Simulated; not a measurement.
# Si3GeH10: single points with varied inputs

How do the results and run time of Si3GeH10 respond when the settings are drawn wide?

Program: an electronic-structure code, Gaussian basis. Level of theory: the settings change from run to run. These are calculated values, not measurements.

## Step 1: The relaxed structure

An earlier PBE0-D4 in a triple-zeta def2 set relaxation fixed the geometry.

SMILES `[SiH3][SiH2][SiH2][GeH3]`, 14 atoms, charge 0, spin multiplicity 1.

Atoms are counted from 1 here; the program's logs count them from 0.

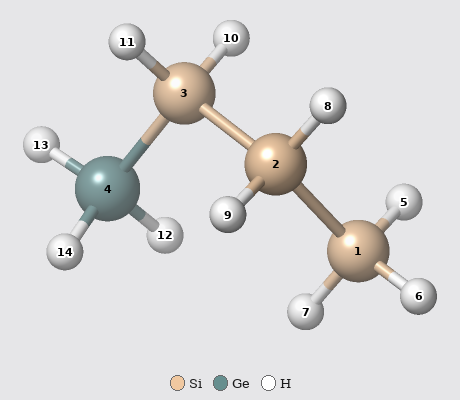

The structure; silicon light orange, germanium teal, hydrogen white; atoms are numbered from 1 in the order of the file.

## Step 2: RPBE/def2-SVPD

Options: charge +1, multiplicity 2, restricted open-shell orbitals.

Input file in.yaml:

```yaml
crystal:
  periodic: [false, false, false]
  atoms:
    - {symbol: Si, position_ang: [-0.181312, 2.338641, 0.254410]}
    - {symbol: Si, position_ang: [0.579839, 0.481967, 1.454811]}
    - {symbol: Si, position_ang: [-0.391562, -1.461196, 0.593998]}
    - {symbol: Ge, position_ang: [0.039000, -1.609903, -1.742543]}
    - {symbol: H, position_ang: [-1.664800, 2.420455, 0.334402]}
    - {symbol: H, position_ang: [0.397364, 3.601186, 0.787498]}
    - {symbol: H, position_ang: [0.207859, 2.200443, -1.174898]}
    - {symbol: H, position_ang: [0.254384, 0.639236, 2.900480]}
    - {symbol: H, position_ang: [2.060544, 0.383293, 1.317943]}
    - {symbol: H, position_ang: [-1.864387, -1.417828, 0.813041]}
    - {symbol: H, position_ang: [0.145888, -2.670080, 1.278720]}
    - {symbol: H, position_ang: [-0.651811, -0.451307, -2.481128]}
    - {symbol: H, position_ang: [-0.481347, -2.935888, -2.322638]}
    - {symbol: H, position_ang: [1.550340, -1.519029, -2.014076]}
basis:
  gaussian: {orbitals: def2-SVPD}
total_charge: 1
magnetization: {spin_polarized: false, initial_magnetization: 1}
hamiltonian: {xc: {name: RPBE}}
output: {forces: true}
```

On the command line:

```
$ dft run in.yaml --threads 4 --pin off --events-out ev --progress --plain --max-ram 11315MiB
```

The program printed (excerpt; [...] marks lines left out):

```text
Functional definition: RPBE
  name "RPBE"
  cite "Hammer, Hansen & Nørskov, Phys. Rev. B 59, 7413 (1999) doi:10.1103/PhysRevB.59.7413"
  cite "Perdew, Burke & Ernzerhof, Phys. Rev. Lett. 77, 3865 (1996) doi:10.1103/PhysRevLett.77.3865"
[...]
1733 factors; their error is unknown
[...]
mean field -80285.27245229 eV, -2950.4293433093 hartree, gradient 3.7e-5 eV, S^2 0.750000; 12 other end points of the search recorded, 0 dependent functions left out
[...]
reference -80285.27251651 eV, -2950.4293456694 hartree; 42, 41 occupied and 148, 149 virtual orbitals, 1733 factors
Total energy: -80285.27251651 eV, -2950.4293456694 hartree
Atom 0 at    -0.181312     2.338641     0.254410 Å, force    -0.844870     0.587993    -1.065947 eV/Å
Atom 1 at     0.579839     0.481967     1.454811 Å, force     1.304619     1.079351     0.697781 eV/Å
Atom 2 at    -0.391562    -1.461196     0.593998 Å, force    -1.232889    -1.323438     0.075625 eV/Å
Atom 3 at     0.039000    -1.609903    -1.742543 Å, force     0.661379     0.557460    -1.470378 eV/Å
Atom 4 at    -1.664800     2.420455     0.334402 Å, force    -0.232142    -0.138284     0.119079 eV/Å
Atom 5 at     0.397364     3.601186     0.787498 Å, force     0.407180     0.070115     0.498179 eV/Å
Atom 6 at     0.207859     2.200443    -1.174898 Å, force     0.154765    -0.191645    -0.181358 eV/Å
Atom 7 at     0.254384     0.639236     2.900480 Å, force    -0.170584    -0.378176     0.287692 eV/Å
Atom 8 at     2.060544     0.383293     1.317943 Å, force     0.213188    -0.097989    -0.046017 eV/Å
Atom 9 at    -1.864387    -1.417828     0.813041 Å, force    -0.215666     0.062735     0.051804 eV/Å
Atom 10 at     0.145888    -2.670080     1.278720 Å, force     0.207823    -0.014868     0.377974 eV/Å
Atom 11 at    -0.651811    -0.451307    -2.481128 Å, force    -0.158865     0.205763     0.119837 eV/Å
Atom 12 at    -0.481347    -2.935888    -2.322638 Å, force    -0.283166    -0.441683     0.371887 eV/Å
Atom 13 at     1.550340    -1.519029    -2.014076 Å, force     0.189226     0.022665     0.163840 eV/Å
Dipole moment:     0.002147     0.209756     0.445347 e Å
```

It took 8.5 s on 4 threads of AMD EPYC 9R45, shared host.

Largest force 1.831 eV/Å.

## Step 3: PBE0-DH/def2-mTZVPP

Options: charge +1, multiplicity 2, atoms shaken by 0.03 Å.

Input file in.yaml:

```yaml
crystal:
  periodic: [false, false, false]
  atoms:
    - {symbol: Si, position_ang: [-0.182879, 2.351378, 0.315491]}
    - {symbol: Si, position_ang: [0.519454, 0.460701, 1.475783]}
    - {symbol: Si, position_ang: [-0.304743, -1.502512, 0.525678]}
    - {symbol: Ge, position_ang: [0.012445, -1.629245, -1.766987]}
    - {symbol: H, position_ang: [-1.658608, 2.470789, 0.301748]}
    - {symbol: H, position_ang: [0.424056, 3.634463, 0.772155]}
    - {symbol: H, position_ang: [0.225786, 2.150019, -1.147811]}
    - {symbol: H, position_ang: [0.234652, 0.637094, 2.904794]}
    - {symbol: H, position_ang: [2.065738, 0.409899, 1.307168]}
    - {symbol: H, position_ang: [-1.874004, -1.389980, 0.810387]}
    - {symbol: H, position_ang: [0.128710, -2.685585, 1.246039]}
    - {symbol: H, position_ang: [-0.653522, -0.447534, -2.480117]}
    - {symbol: H, position_ang: [-0.464104, -2.895480, -2.355072]}
    - {symbol: H, position_ang: [1.505780, -1.543359, -2.080273]}
basis:
  gaussian: {orbitals: def2-mTZVPP}
total_charge: 1
magnetization: {spin_polarized: true, initial_magnetization: 1}
hamiltonian: {xc: {name: PBE0-DH}}
output: {forces: true}
```

The command is unchanged.

The program printed (excerpt; [...] marks lines left out):

```text
Functional definition: PBE0-DH
  name "PBE0-DH"
  cite "Brémond & Adamo, J. Chem. Phys. 135, 024106 (2011) doi:10.1063/1.3604569"
  cite "Perdew, Burke & Ernzerhof, Phys. Rev. Lett. 77, 3865 (1996) doi:10.1103/PhysRevLett.77.3865"
[...]
1590 factors; integrals over basis functions are off by at most 1.3e-3 eV
[...]
mean field -80279.75856543 eV, -2950.2267117048 hartree, gradient 5.9e-6 eV, S^2 0.763057; 4 other end points of the search recorded, 0 dependent functions left out
24 core orbitals not correlated: weight in the atoms' cores, before any rotation towards them, 1.000 or more for the frozen orbitals, at most 0.000 for the correlated occupied ones
reference -80279.75859349 eV, -2950.2267127361 hartree; 18, 17 occupied and 125, 126 virtual orbitals, 1590 factors
second order -18.35481760 eV of doubles, -0.00000000 eV of singles
[...]
Atom 4 at    -1.658608     2.470789     0.301748 Å, force     0.094545    -0.190333     0.292203 eV/Å
Atom 5 at     0.424056     3.634463     0.772155 Å, force     0.230561    -0.534035     0.517012 eV/Å
Atom 6 at     0.225786     2.150019    -1.147811 Å, force    -0.051731    -0.128724     0.946711 eV/Å
Atom 7 at     0.234652     0.637094     2.904794 Å, force    -0.153639    -0.377915     0.190657 eV/Å
Atom 8 at     2.065738     0.409899     1.307168 Å, force    -1.184800    -0.253465     0.157183 eV/Å
Atom 9 at    -1.874004    -1.389980     0.810387 Å, force     1.675232     0.130333    -0.092481 eV/Å
Atom 10 at     0.128710    -2.685585     1.246039 Å, force     0.547534    -0.096734     0.601812 eV/Å
Atom 11 at    -0.653522    -0.447534    -2.480117 Å, force    -0.060879    -0.091944     0.325671 eV/Å
Atom 12 at    -0.464104    -2.895480    -2.355072 Å, force    -0.574846    -1.007480     0.115183 eV/Å
Atom 13 at     1.505780    -1.543359    -2.080273 Å, force    -0.026559     0.028809     0.187371 eV/Å
Dipole moment:     0.018397     0.338031     0.687299 e Å
```

Run time: 9 s. Hardware: 4 threads of AMD EPYC 9R45, shared host; peak memory 1 GiB.

Largest force 3.849 eV/Å, ⟨S²⟩ 0.763.

## Step 4: PBE0/def2-SVP

Set apart from the defaults: coordinates scaled by 0.96.

Input file in.yaml:

```yaml
crystal:
  periodic: [false, false, false]
  atoms:
    - {symbol: Si, position_ang: [-0.174059, 2.245096, 0.244234]}
    - {symbol: Si, position_ang: [0.556645, 0.462688, 1.396619]}
    - {symbol: Si, position_ang: [-0.375899, -1.402748, 0.570238]}
    - {symbol: Ge, position_ang: [0.037440, -1.545507, -1.672842]}
    - {symbol: H, position_ang: [-1.598208, 2.323636, 0.321026]}
    - {symbol: H, position_ang: [0.381469, 3.457139, 0.755998]}
    - {symbol: H, position_ang: [0.199545, 2.112425, -1.127902]}
    - {symbol: H, position_ang: [0.244209, 0.613667, 2.784461]}
    - {symbol: H, position_ang: [1.978122, 0.367961, 1.265225]}
    - {symbol: H, position_ang: [-1.789811, -1.361115, 0.780519]}
    - {symbol: H, position_ang: [0.140052, -2.563277, 1.227571]}
    - {symbol: H, position_ang: [-0.625738, -0.433254, -2.381883]}
    - {symbol: H, position_ang: [-0.462093, -2.818453, -2.229732]}
    - {symbol: H, position_ang: [1.488327, -1.458268, -1.933513]}
basis:
  gaussian: {orbitals: def2-SVP}
hamiltonian: {xc: {name: PBE0}}
```

Launched as before.

The program printed:

```text
Functional definition: PBE0
  name "PBE0"
  cite "Adamo & Barone, J. Chem. Phys. 110, 6158 (1999) doi:10.1063/1.478522"
  cite "Perdew, Burke & Ernzerhof, Phys. Rev. Lett. 77, 3865 (1996) doi:10.1103/PhysRevLett.77.3865"
  parent pbe
  parameter a = 0.25
  parameter kappa = 0.804
  parameter beta = 0.06672455060314922
  exchange = (1 - a)*pbe_x(kappa = kappa, mu = beta*pi^2/3) + a*exact_x
  correlation = pbe_c(beta = beta)
1327 factors; integrals over basis functions are off by at most 1.3e-3 eV
mean field evaluation 1: about -80280.6981 eV, gradient 1.6e1 eV
mean field evaluation 2: about -80281.1555 eV, gradient 1.1e1 eV
mean field evaluation 4: about -80281.2868 eV, gradient 3.0e-1 eV
mean field evaluation 8: about -80281.3355 eV, gradient 2.8e-2 eV
mean field -80281.33553859 eV, -2950.2846643995 hartree, gradient 4.5e-5 eV, S^2 0.000000; 0 other end points of the search recorded, 0 dependent functions left out
reference -80281.33557303 eV, -2950.2846656651 hartree; 42, 42 occupied and 94, 94 virtual orbitals, 1327 factors
Total energy: -80281.33557303 eV, -2950.2846656651 hartree
```

It took 0.8 s on 4 threads of AMD EPYC 9R45, shared host.

## Step 5: wB97X/ANO-RCC-VTZP

This run has relativity set to none.

Input file in.yaml:

```yaml
crystal:
  periodic: [false, false, false]
  atoms:
    - {symbol: Si, position_ang: [-0.181312, 2.338641, 0.254410]}
    - {symbol: Si, position_ang: [0.579839, 0.481967, 1.454811]}
    - {symbol: Si, position_ang: [-0.391562, -1.461196, 0.593998]}
    - {symbol: Ge, position_ang: [0.039000, -1.609903, -1.742543]}
    - {symbol: H, position_ang: [-1.664800, 2.420455, 0.334402]}
    - {symbol: H, position_ang: [0.397364, 3.601186, 0.787498]}
    - {symbol: H, position_ang: [0.207859, 2.200443, -1.174898]}
    - {symbol: H, position_ang: [0.254384, 0.639236, 2.900480]}
    - {symbol: H, position_ang: [2.060544, 0.383293, 1.317943]}
    - {symbol: H, position_ang: [-1.864387, -1.417828, 0.813041]}
    - {symbol: H, position_ang: [0.145888, -2.670080, 1.278720]}
    - {symbol: H, position_ang: [-0.651811, -0.451307, -2.481128]}
    - {symbol: H, position_ang: [-0.481347, -2.935888, -2.322638]}
    - {symbol: H, position_ang: [1.550340, -1.519029, -2.014076]}
basis:
  gaussian: {orbitals: ANO-RCC-VTZP}
hamiltonian: {xc: {name: wB97X}, pseudopotentials: {relativity: none}}
```

The command is unchanged.

The program printed (excerpt; [...] marks lines left out):

```text
Functional definition: wB97X
  name "wB97X"
  cite "Chai & Head-Gordon, J. Chem. Phys. 128, 084106 (2008) doi:10.1063/1.2834918"
  cite "Becke, J. Chem. Phys. 107, 8554 (1997) doi:10.1063/1.475007"
[...]
  # The coefficients of nought are those of the uniform gas.
[...]
      + exact_x_lr(omega)
[...]
      + integral(e_c_pw_opposite_spin*poly(b97_u_opposite, 1, cos1, cos2, cos3, cos4))
2107 factors; their error is unknown
607 factors; integrals over basis functions are off by at most 1.3e-5 eV
[...]
mean field -79949.86827590 eV, -2938.1034671722 hartree, gradient 2.8e-5 eV, S^2 0.000000; 0 other end points of the search recorded, 0 dependent functions left out
reference -79949.86821342 eV, -2938.1034648762 hartree; 42, 42 occupied and 243, 243 virtual orbitals, 2107 factors
WARN: the results are in doubt because the basis set is contracted for relativity, which is off
Total energy: -79949.86821342 eV, -2938.1034648762 hartree
In doubt: the basis set is contracted for relativity, which is off
```

It took 9 s on 4 threads of AMD EPYC 9R45, shared host; peak memory 1.4 GiB.

## Step 6: wB97X-V/def2-TZVPD

This run has unrestricted orbitals, finite nuclei.

in.yaml, as its differences from that of step 5:

```diff
@@ -18,3 +18,4 @@
 basis:
-  gaussian: {orbitals: ANO-RCC-VTZP}
-hamiltonian: {xc: {name: wB97X}, pseudopotentials: {relativity: none}}
+  gaussian: {orbitals: def2-TZVPD, nuclear_model: gaussian}
+magnetization: {spin_polarized: true, initial_magnetization: 0}
+hamiltonian: {xc: {name: wB97X-V}}
```

The command is unchanged.

The program printed (excerpt; [...] marks lines left out):

```text
Functional definition: wB97X-V
  name "wB97X-V"
  cite "Mardirossian & Head-Gordon, Phys. Chem. Chem. Phys. 16, 9904 (2014) doi:10.1039/C3CP54374A"
  cite "Becke, J. Chem. Phys. 107, 8554 (1997) doi:10.1063/1.475007"
  cite "Vydrov & Van Voorhis, J. Chem. Phys. 133, 244103 (2010) doi:10.1063/1.3521275"
[...]
      + integral(e_c_pw_opposite_spin*poly(b97_u_opposite, cos0, cos1)) + vv10(b, c)
1776 factors; their error is unknown
640 factors; integrals over basis functions are off by at most 4.2e-6 eV
[...]
mean field -80305.60469933 eV, -2951.1765396064 hartree, gradient 2.7e-5 eV, S^2 0.000000; 0 other end points of the search recorded, 0 dependent functions left out
reference -80305.60469609 eV, -2951.1765394874 hartree; 42, 42 occupied and 231, 231 virtual orbitals, 1776 factors
Total energy: -80305.60469609 eV, -2951.1765394874 hartree
```

It took 10 s on 4 threads of AMD EPYC 9R45, shared host; peak memory 2 GiB.

⟨S²⟩ 0.000.

(Part 1 of 2 ends here.)
